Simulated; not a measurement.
# F3H2NSi: a spread of methods and bases

How do the results and run time of F3H2NSi respond when the settings are drawn wide?

Computed with an electronic-structure code, Gaussian basis. Level: the settings change from run to run.

## (1) The molecule

An earlier PBE0-D4 in a triple-zeta def2 set relaxation fixed the geometry.

SMILES `N[Si](F)(F)F`, 7 atoms, charge 0, spin multiplicity 1.

Atoms are counted from 1 here; the program's logs count them from 0.

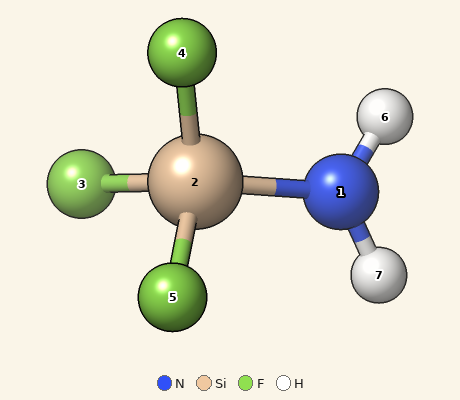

The structure; nitrogen blue, silicon light orange, fluorine green, hydrogen white; atoms are numbered from 1 in the order of the file.

## (2) PBE-QIDH/6-31++G**

Set apart from the defaults: charge -1, multiplicity 2, density fitting with def2-universal-jkfit, finite nuclei.

in.yaml

```yaml
crystal:
  periodic: [false, false, false]
  atoms:
    - {symbol: N, position_ang: [-0.292638, 0.755888, 0.648933]}
    - {symbol: Si, position_ang: [0.230665, -0.472525, -0.357694]}
    - {symbol: F, position_ang: [-0.640932, -0.722607, -1.649602]}
    - {symbol: F, position_ang: [0.228175, -1.836161, 0.428817]}
    - {symbol: F, position_ang: [1.680369, -0.145699, -0.876947]}
    - {symbol: H, position_ang: [-1.046293, 0.629449, 1.301904]}
    - {symbol: H, position_ang: [-0.098146, 1.723554, 0.458788]}
basis:
  gaussian: {orbitals: "6-31++G**", fitting: {mean_field: def2-universal-jkfit}, nuclear_model: gaussian}
total_charge: -1
magnetization: {spin_polarized: true, initial_magnetization: 1}
hamiltonian: {xc: {name: PBE-QIDH}}
output: {forces: true}
```

Launch:

```bash
dft run in.yaml --threads 2 --pin off --events-out ev --progress --plain --max-ram 32768MiB --backend cpu
```

Standard output:

```text
Functional definition: PBE-QIDH
  name "PBE-QIDH"
  cite "Brémond, Sancho-García, Pérez-Jiménez & Adamo, J. Chem. Phys. 141, 031101 (2014) doi:10.1063/1.4890314"
  cite "Perdew, Burke & Ernzerhof, Phys. Rev. Lett. 77, 3865 (1996) doi:10.1103/PhysRevLett.77.3865"
  parameter a = 3^(-1/3)
  parameter c = 1/3
  exchange = (1 - a)*pbe_x + a*exact_x
  correlation = (1 - c)*pbe_c + c*(mp2_os + mp2_ss)
472 factors; integrals over basis functions are off by at most 1.3e-1 eV
mean field evaluation 1: about -17526.5479 eV, gradient 2.7e1 eV
mean field evaluation 2: about -17526.5470 eV, gradient 2.7e1 eV
mean field evaluation 4: about -17529.7620 eV, gradient 2.4e0 eV
mean field evaluation 8: about -17529.8202 eV, gradient 1.2e-1 eV
mean field evaluation 16: about -17529.8206 eV, gradient 1.9e-4 eV
mean field evaluation 32: about -17528.9277 eV, gradient 4.4e0 eV
mean field -17529.82064948 eV, -644.2090267290 hartree, gradient 1.1e-6 eV, S^2 0.750215; 4 other end points of the search recorded, 0 dependent functions left out
9 core orbitals not correlated: weight in the atoms' cores, before any rotation towards them, 1.000 or more for the frozen orbitals, at most 0.000 for the correlated occupied ones
reference -17529.82066554 eV, -644.2090273195 hartree; 17, 16 occupied and 85, 86 virtual orbitals, 472 factors
second order -24.32524421 eV of doubles, -0.00000000 eV of singles
the calculation of the forces begins
Total energy: -17537.92908028 eV, -644.5070060650 hartree
Atom 0 at    -0.292638     0.755888     0.648933 Å, force     0.366357    -0.458436    -0.183912 eV/Å
Atom 1 at     0.230665    -0.472525    -0.357694 Å, force    -0.820534     1.583747     1.137082 eV/Å
Atom 2 at    -0.640932    -0.722607    -1.649602 Å, force    -0.374643    -0.431736    -0.975109 eV/Å
Atom 3 at     0.228175    -1.836161     0.428817 Å, force     0.141354    -1.065029     0.284298 eV/Å
Atom 4 at     1.680369    -0.145699    -0.876947 Å, force     0.996918    -0.068682    -0.485055 eV/Å
Atom 5 at    -1.046293     0.629449     1.301904 Å, force    -0.278796     0.076274     0.221938 eV/Å
Atom 6 at    -0.098146     1.723554     0.458788 Å, force    -0.030656     0.363862     0.000759 eV/Å
Dipole moment:     0.778968    -1.488539    -1.059963 e Å
```

It took 18 s on 2 threads, shared host; peak memory 0.3 GiB.

Largest force 2.115 eV/Å, ⟨S²⟩ 0.750.

## (3) B3LYP5/def2-mTZVPP

Set apart from the defaults: multiplicity 3, atoms shaken by 0.15 Å.

in.yaml

```yaml
crystal:
  periodic: [false, false, false]
  atoms:
    - {symbol: N, position_ang: [-0.065191, 0.617071, 0.625269]}
    - {symbol: Si, position_ang: [0.130515, -0.330301, -0.533006]}
    - {symbol: F, position_ang: [-0.648111, -0.658279, -1.534291]}
    - {symbol: F, position_ang: [0.480863, -1.929921, 0.458488]}
    - {symbol: F, position_ang: [1.893697, 0.234575, -1.015129]}
    - {symbol: H, position_ang: [-1.045326, 0.652855, 1.259598]}
    - {symbol: H, position_ang: [-0.081993, 1.534856, 0.376011]}
basis:
  gaussian: {orbitals: def2-mTZVPP}
magnetization: {spin_polarized: true, initial_magnetization: 2}
hamiltonian: {xc: {name: B3LYP5}}
output: {forces: true}
```

The command is unchanged.

Standard output:

```text
Functional definition: B3LYP5
  name "B3LYP5"
  cite "Stephens, Devlin, Chabalowski & Frisch, J. Phys. Chem. 98, 11623 (1994) doi:10.1021/j100096a001"
  cite "Becke, Phys. Rev. A 38, 3098 (1988) doi:10.1103/PhysRevA.38.3098"
  cite "Lee, Yang & Parr, Phys. Rev. B 37, 785 (1988) doi:10.1103/PhysRevB.37.785"
  cite "Vosko, Wilk & Nusair, Can. J. Phys. 58, 1200 (1980) doi:10.1139/p80-159"
  parameter a0 = 0.2
  parameter ax = 0.72
  parameter ac = 0.81
  exchange = (1 - a0 - ax)*slater_x + ax*b88_x + a0*exact_x
  correlation = (1 - ac)*vwn5_c + ac*lyp_c
975 factors; their error is unknown
mean field evaluation 1: about -17535.6986 eV, gradient 5.1e1 eV
mean field evaluation 2: about -17526.2249 eV, gradient 6.8e1 eV
mean field evaluation 4: about -17543.3859 eV, gradient 1.2e1 eV
mean field evaluation 8: about -17544.0163 eV, gradient 1.3e0 eV
mean field evaluation 16: about -17544.1119 eV, gradient 3.2e-2 eV
mean field evaluation 32: about -17544.1119 eV, gradient 3.2e-5 eV
mean field -17544.11189273 eV, -644.7342202317 hartree, gradient 1.7e-5 eV, S^2 2.006647; 6 other end points of the search recorded, 0 dependent functions left out
the calculation of the forces begins
reference -17544.11211071 eV, -644.7342282422 hartree; 26, 24 occupied and 107, 109 virtual orbitals, 975 factors
Total energy: -17544.11211071 eV, -644.7342282422 hartree
Atom 0 at    -0.065191     0.617071     0.625269 Å, force    -3.642190     3.978786     7.903377 eV/Å
Atom 1 at     0.130515    -0.330301    -0.533006 Å, force    19.502514    -3.432188     9.888281 eV/Å
Atom 2 at    -0.648111    -0.658279    -1.534291 Å, force   -14.252656    -6.030148   -17.086046 eV/Å
Atom 3 at     0.480863    -1.929921     0.458488 Å, force    -0.928385     3.230444    -1.907393 eV/Å
Atom 4 at     1.893697     0.234575    -1.015129 Å, force    -1.485977    -0.865695     0.490203 eV/Å
Atom 5 at    -1.045326     0.652855     1.259598 Å, force    -0.126576    -0.650635     1.382748 eV/Å
Atom 6 at    -0.081993     1.534856     0.376011 Å, force     0.933269     3.769435    -0.671172 eV/Å
Dipole moment:    -0.570835     0.582295     0.071846 e Å
```

Wall time 11 s (2 threads, shared host); peak memory 0.37 GiB.

Largest force 23.053 eV/Å, dipole 3.93 D, ⟨S²⟩ 2.007.

## (4) BCCD(T)/def2-TZVP

Set apart from the defaults: atoms shaken by 0.15 Å, correlated electrons set to all, 2 DIIS vectors.

in.yaml

```yaml
crystal:
  periodic: [false, false, false]
  atoms:
    - {symbol: N, position_ang: [-0.066503, 0.647402, 0.731190]}
    - {symbol: Si, position_ang: [0.295185, -0.512285, -0.229057]}
    - {symbol: F, position_ang: [-1.054567, -0.924157, -1.491752]}
    - {symbol: F, position_ang: [0.599853, -1.696081, 0.498806]}
    - {symbol: F, position_ang: [1.385601, 0.030311, -0.763268]}
    - {symbol: H, position_ang: [-0.883325, 0.699027, 1.180850]}
    - {symbol: H, position_ang: [-0.098676, 1.676496, 0.445089]}
basis:
  gaussian: {orbitals: def2-TZVP}
hamiltonian: {xc: {name: HF}}
correlation: {method: bccd_t, electrons: all, diis_vectors: 2}
```

Launch:

```bash
dft run in.yaml --threads 2 --pin off --events-out ev --progress --plain --max-ram 32768MiB --backend cuda --devices 0, --max-vram 18GiB
```

Standard output:

```text
Functional definition: HF
  name "HF"
  cite "Fock, Z. Phys. 61, 126 (1930) doi:10.1007/BF01340294"
  parent pbe
  exchange = exact_x
  correlation = 0
1137 factors; integrals over basis functions are off by at most 7.2e-4 eV
mean field evaluation 1: about -17496.1616 eV, gradient 5.2e1 eV
mean field evaluation 2: about -17496.3290 eV, gradient 5.2e1 eV
mean field evaluation 4: about -17500.5152 eV, gradient 3.3e0 eV
mean field evaluation 8: about -17500.5626 eV, gradient 2.9e-1 eV
mean field evaluation 16: about -17496.1621 eV, gradient 5.2e1 eV
mean field -17500.56289161 eV, -643.1338239591 hartree, gradient 7.5e-6 eV, S^2 0.000000; 0 other end points of the search recorded, 0 dependent functions left out
reference -17500.56289161 eV, -643.1338239591 hartree; 25, 25 occupied and 148, 148 virtual orbitals, 1137 factors
second order -33.83164861 eV of doubles, -0.00000000 eV of singles
cycle   1  -33.56111532 eV  change    2.7e-1 eV  update   9.8e-2
cycle   2  -34.03777879 eV  change   -4.8e-1 eV  update   3.2e-2
cycle   3  -34.16225648 eV  change   -1.2e-1 eV  update   1.5e-2
cycle   4  -34.13719108 eV  change    2.5e-2 eV  update   3.9e-3
cycle   5  -34.14695449 eV  change   -9.8e-3 eV  update   1.5e-3
cycle   6  -34.14625497 eV  change    7.0e-4 eV  update   5.9e-4
cycle   7  -34.14538401 eV  change    8.7e-4 eV  update   2.0e-4
cycle   8  -34.14526127 eV  change    1.2e-4 eV  update   9.2e-5
cycle   9  -34.14513772 eV  change    1.2e-4 eV  update   3.5e-5
cycle  10  -34.14514549 eV  change   -7.8e-6 eV  update   1.5e-5
perturbative correction -0.94465959 eV, -0.0347155996 hartree
Total energy: -17535.65269669 eV, -644.4233505111 hartree
```

Wall time 41 s (1 × H100 (card shared with other runs) with 2 threads, shared host); peak host memory 0.8 GiB.

## (5) BHLYP/def2-mTZVPP

in.yaml

```yaml
crystal:
  periodic: [false, false, false]
  atoms:
    - {symbol: N, position_ang: [-0.292638, 0.755888, 0.648933]}
    - {symbol: Si, position_ang: [0.230665, -0.472525, -0.357694]}
    - {symbol: F, position_ang: [-0.640932, -0.722607, -1.649602]}
    - {symbol: F, position_ang: [0.228175, -1.836161, 0.428817]}
    - {symbol: F, position_ang: [1.680369, -0.145699, -0.876947]}
    - {symbol: H, position_ang: [-1.046293, 0.629449, 1.301904]}
    - {symbol: H, position_ang: [-0.098146, 1.723554, 0.458788]}
basis:
  gaussian: {orbitals: def2-mTZVPP}
hamiltonian: {xc: {name: BHLYP}}
```

Launch:

```bash
dft run in.yaml --threads 2 --pin off --events-out ev --progress --plain --max-ram 32768MiB --backend cpu
```

Standard output:

```text
Functional definition: BHLYP
  name "BHLYP"
  cite "Becke, J. Chem. Phys. 98, 1372 (1993) doi:10.1063/1.464304"
  cite "Becke, Phys. Rev. A 38, 3098 (1988) doi:10.1103/PhysRevA.38.3098"
  cite "Lee, Yang & Parr, Phys. Rev. B 37, 785 (1988) doi:10.1103/PhysRevB.37.785"
  parameter a = 0.5
  exchange = (1 - a)*b88_x + a*exact_x
  correlation = lyp_c
1138 factors; their error is unknown
mean field evaluation 1: about -17552.0308 eV, gradient 6.3e1 eV
mean field evaluation 2: about -17551.8805 eV, gradient 6.5e1 eV
mean field evaluation 4: about -17557.9529 eV, gradient 1.0e0 eV
mean field evaluation 8: about -17558.1547 eV, gradient 1.8e-1 eV
mean field evaluation 16: about -17558.1547 eV, gradient 1.6e-5 eV
mean field -17558.15469936 eV, -645.2502838567 hartree, gradient 1.6e-5 eV, S^2 0.000000; 0 other end points of the search recorded, 0 dependent functions left out
reference -17558.15482839 eV, -645.2502885987 hartree; 25, 25 occupied and 108, 108 virtual orbitals, 1138 factors
Total energy: -17558.15482839 eV, -645.2502885987 hartree
```

It took 2.8 s on 2 threads, shared host; peak memory 0.26 GiB.

## (6) PBEsol/cc-pVTZ-DK

Set apart from the defaults: atoms shaken by 0.08 Å, D3(BJ) with three-body dispersion, the search for lower states set to light.

in.yaml

```yaml
crystal:
  periodic: [false, false, false]
  atoms:
    - {symbol: N, position_ang: [-0.241632, 0.783516, 0.581624]}
    - {symbol: Si, position_ang: [0.182780, -0.457206, -0.368496]}
    - {symbol: F, position_ang: [-0.581469, -0.467965, -1.568454]}
    - {symbol: F, position_ang: [0.213468, -1.880449, 0.487378]}
    - {symbol: F, position_ang: [1.473747, -0.184881, -0.933085]}
    - {symbol: H, position_ang: [-0.949214, 0.743714, 1.193056]}
    - {symbol: H, position_ang: [-0.004593, 1.674379, 0.497997]}
basis:
  gaussian: {orbitals: cc-pVTZ-DK}
hamiltonian: {xc: {name: PBEsol}, dispersion: d3bjatm}
scf: {lower_state_search: light}
```

Launched as before.

Standard output:

```text
Functional definition: PBEsol
  name "PBEsol"
  cite "Perdew et al., Phys. Rev. Lett. 100, 136406 (2008) doi:10.1103/PhysRevLett.100.136406"
  cite "Perdew, Burke & Ernzerhof, Phys. Rev. Lett. 77, 3865 (1996) doi:10.1103/PhysRevLett.77.3865"
  parent pbesol
  exchange = pbesol_x
  correlation = pbesol_c
1005 factors; their error is unknown
mean field evaluation 1: about -17514.3029 eV, gradient 8.9e1 eV
mean field evaluation 2: about -17494.6009 eV, gradient 1.3e2 eV
mean field evaluation 4: about -17526.1716 eV, gradient 7.0e0 eV
mean field evaluation 8: about -17526.2415 eV, gradient 2.0e-1 eV
mean field evaluation 16: about -17526.1837 eV, gradient 1.2e-4 eV
mean field -17526.18366747 eV, -644.0753701056 hartree, gradient 3.7e-5 eV, S^2 0.000000; 0 other end points of the search recorded, 0 dependent functions left out
reference -17526.18370090 eV, -644.0753713340 hartree; 25, 25 occupied and 157, 157 virtual orbitals, 1005 factors
Total energy: -17526.22341504 eV, -644.0768308017 hartree
Relativity: scalar
```

Run time: 2.2 s. Hardware: 2 threads, shared host.

(Part 1 of 2 ends here.)

Hardware for the timed runs behind this: 2 threads (processor not recorded), plus one NVIDIA H100 GPU for one of the runs. Some GPUs were shared with other jobs. The program was a development build.
